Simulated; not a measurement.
## Single-point calculation of Ta

Ta (2 atoms in the cell), computed with DFT LDA, scalar-relativistic, plane waves, PAW, no spin polarisation.

The structure derives from a Materials Project entry. Figures and captions count atoms from 1; the log counts them from 0 in places.

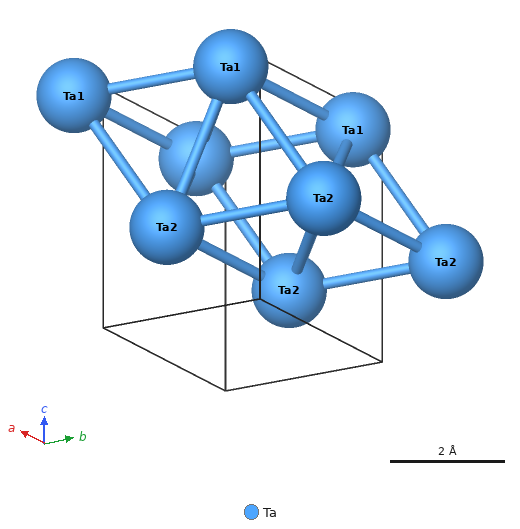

**Figure 1.** The input geometry (ball-and-stick view of the cell of the calculation, repeated 2 × 2 × 1, seen at an oblique angle; atoms are numbered from 1 in the order of the input).

## The input
```yaml
crystal:
  lattice:
    - [2.9003720726, 0.0, 0.0]
    - [-1.4501860363, 2.5117958953, 0.0]
    - [0.0, 0.0, 5.166274]
  atoms:
    - { symbol: Ta, position: [0.66666667, 0.33333333, 0.75] }
    - { symbol: Ta, position: [0.33333333, 0.66666667, 0.25] }
basis:
  ecutwfc: 420
kpoints:
  mp_grid: { grid: [6, 6, 4] }
hamiltonian:
  xc: lda
scf:
  occupations: { method: gaussian, width: 0.1 }
output:
  forces: true
  stress: true
  eigenvalues: true
```

Machine: 2 threads of AMD EPYC (Zen 3), 32 GiB of memory available, shared host.

Launched with:
```bash
dft run input.yaml --threads 2 --pin off --max-ram 5120MiB --backend cpu --events-out ev --progress --plain --runs-dir out
```

## The program's output
```
Engine: dft, x86_64-unknown-linux-gnu
Pseudopotentials: kind: paw
Pseudopotential: Ta, paw, valence charge 13, recommended cutoff 420 eV (normal), Ta.paw
Functional definition: SPW92
  exchange = slater_x
  correlation = pw_c
Crystal: 2 atoms, lattice volume = 37.637 Å³
Basis set: ecut = 420 eV, 725 PW (Γ)
Bands: 17, of which v1, the nominal top of the filled ones, is band 13 counted from 1 (12 counted from 0)
Symmetry: 24 space group operations
Space group: P63/mmc (ITA 194), of the structure as read, at distance tolerance 3.4e-5 Å
k-points: 21 of 144
Non-local potential: Ta, projectors of the file, l = 0: 3, l = 1: 2, l = 2: 2, l = 3: 1
PAW form: soft (Blöchl's): semilocal exchange-correlation on the pseudo side does not see the compensation charge
PAW frozen core: Ta, regenerated for the run's functional, and the local potential with it (the file was generated under x = pbe(κ = 0.804, μ = 0.2195149727645171), c = pbe(β = 0.06672455060314922))
PAW one-centre angular grid: Ta, 590 points (default); XC on 64 Gauss nodes
Initial density: superposition of atomic densities (neutral atoms: chi_scale 0, normalization atom), corrected by the library's trained network
Initial wavefunctions: pseudopotential atomic-orbital guess
Functional: x = slater, c = lda
SCF iter   1: F=—  HF=-19364.490133 eV  |F-HF|=—  |Δ(HF+E_count)|=         —  Δρ=8.75e-3  dr2=2.50e-2  ethr=1.77e-3  ⟨swp⟩=5.2  Hψ=1627  notcnv=0
preconditioner: auto → Kerker (q_TF=auto, 2.565 Å⁻¹)  [metal: Δε(μ)=0.056 eV  Ē_g=4.496 eV  σ=0.100 eV  W_gap=0.31  n_scr=10 (ndim 8)  ℏωp=19.1 eV  f_vac=0.000  D(μ)=3.74/eV (n_scr^D=36)]
SCF iter   2: F=—  HF=-19364.485261 eV  |F-HF|=—  |Δ(HF+E_count)|=   4.87e-3  Δρ=5.40e-3  dr2=1.03e-2  ethr=9.62e-5  ⟨swp⟩=1.0  Hψ=530  notcnv=0
SCF iter   3: F=—  HF=-19364.481956 eV  |F-HF|=—  |Δ(HF+E_count)|=   3.31e-3  Δρ=5.27e-4  dr2=6.09e-5  ethr=3.97e-5  ⟨swp⟩=2.0  Hψ=443  notcnv=0
SCF iter   4: F=—  HF=-19364.481931 eV  |F-HF|=—  |Δ(HF+E_count)|=   2.43e-5  Δρ=1.31e-4  dr2=4.53e-6  ethr=2.34e-7  ⟨swp⟩=2.3  Hψ=542  notcnv=0
SCF iter   5: F=—  HF=-19364.481930 eV  |F-HF|=—  |Δ(HF+E_count)|=   9.01e-7  Δρ=3.85e-5  dr2=3.18e-7  ethr=1.74e-8  ⟨swp⟩=2.2  Hψ=436  notcnv=0
SCF iter   6: F=-19364.481930 eV  HF=-19364.481930 eV  |F-HF|=1.32e-9  |Δ(HF+E_count)|=   7.41e-8  Δρ=4.65e-6  dr2=3.97e-9  ethr=3.85e-10  ⟨swp⟩=5.8  Hψ=1545  notcnv=0
SCF 1 converged in 6 iterations: F = -19364.481930 eV  dr2 = 3.97e-9
  greatest PAW one-centre occupation: 1.000 electrons in one spin orbital (limit 2), on the Ta atom at site 1 (counted from 0), in its partial waves of l = 0
```

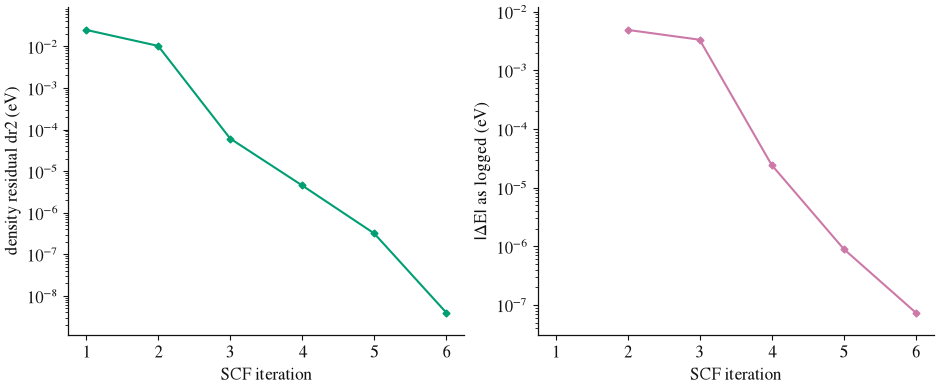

**Figure 2.** Convergence of the self-consistent field: density residual dr2 and size of the energy change against the SCF iteration. The residual falls at every step.

```
SCF converged after 6 iterations
Free energy (F): -19364.481930 eV
Harris-Foulkes:  -19364.481930 eV  (|F-HF|=1.32e-9)
Internal energy: -19364.463651 eV  (E = F + TS)
E sigma→0 (E₀):  -19364.472790 eV
Entropy (-TS):   -0.018280 eV (-9.140 meV/atom)
Fermi energy:    17.776271 eV
--- Per-component energies (eV) ---
  E_band       = -238.409257
  E_kinetic    = 730.291110
  E_local      = -1166.230864  (includes V_loc(G=0)·N_el)
  E_nonlocal   = 40.724450
  E_hartree    = 399.377830
  E_xc         = -432.437308
  E_vxc        = -406.579099  (∫ρ·V_xc dr)
  E_paw        = -16297.293893  (= ΣΔE_a)
  E_vpaw       = -235.370422  (= ΣTr[D̂ρ^β])
  E_aug_tail   = 0.000302  (compensation charges beyond the density's cutoff)
  E_ewald      = -2639.413084
  E_core_change = 0.517806  (= ΣΔE_core)
  E_smearing   = -0.018280  (= −TS)
  E_closure    = -0.000000  (closes the sum)
  Σ components = -19364.481930   (vs F -19364.481930, Δ=0.00e0)
--- Forces (eV/Å), atoms counted from 1 ---
  atom   1  Ta    -0.00000000     0.00000000     0.00000000
  atom   2  Ta     0.00000000    -0.00000000     0.00000000
  max |Σ_I F_I| component: 4.63e-18 eV/Å
--- Stress (GPa, compression-positive) ---
      -13.130703      -0.000000       0.000000
       -0.000000     -13.130703       0.000000
        0.000000       0.000000     -11.337136
  P = ⅓ Tr σ = -12.5328 GPa (-125.328 kbar)
--- Band table (eV; the first three rows and the last of 21) ---
  k-point 0: bands = ["-49.7339", "-49.6748", "-16.6761", "-15.8583", "-15.7411", "-15.7411", "-15.6589", "-15.6589", "9.6912", "12.9215", "17.2236", "17.8097", "18.3672", "18.3672", "18.9232", "18.9232", "20.7082"]
  k-point 1: bands = ["-49.7253", "-49.6835", "-16.5621", "-15.9843", "-15.7291", "-15.7291", "-15.6710", "-15.6710", "10.2168", "12.6221", "16.9801", "17.0969", "18.3201", "18.3201", "18.7258", "18.7258", "21.1928"]
  k-point 2: bands = ["-49.7044", "-49.7044", "-16.2792", "-16.2792", "-15.7001", "-15.7001", "-15.7001", "-15.7001", "11.5048", "11.5048", "16.6513", "16.6513", "18.4148", "18.4149", "18.4149", "18.4149", "22.1383"]
  k-point 20: bands = ["-49.6084", "-49.6084", "-16.5182", "-16.5182", "-16.4144", "-16.4144", "-15.9912", "-15.9912", "15.3909", "15.3909", "15.8942", "15.8942", "17.2368", "17.2368", "19.2946", "19.2946", "22.9350"]
```

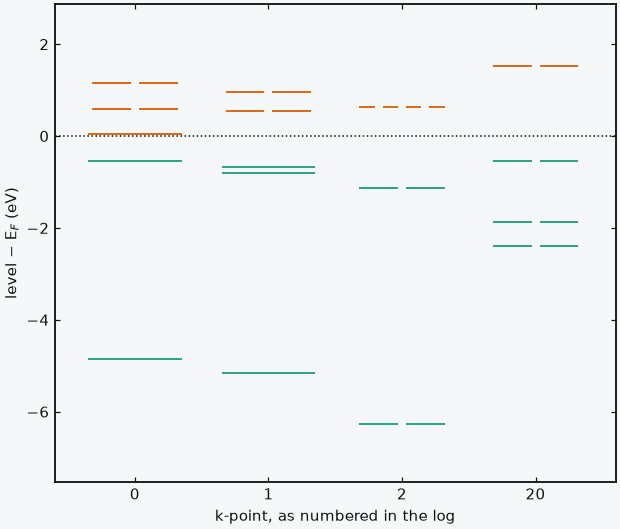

**Figure 3.** Kohn–Sham levels near the Fermi level (dotted) at the few k-points that the log prints; levels within 0.02 eV of each other stand side by side. The system is metallic on the full mesh.

## Key numbers

- outcome: converged
- space group (tolerance 0.01 Å): P6₃/mmc (194)
- electrons treated: 26
- free energy: −19364.4819 eV
- Fermi energy: 17.776 eV
- gap on the k-point mesh: none (metallic)
- pressure: −12.53 GPa
- largest force (length of the vector): under 0.001 eV/Å
- wall time: 0.51 s (CPU time 0.77 s)
- peak memory: 0.3 GiB

## Notes

Spin–orbit coupling is left out, which matters for Ta. The cell is under a tension of 12.5 GPa at this level, so it is not at its equilibrium volume.
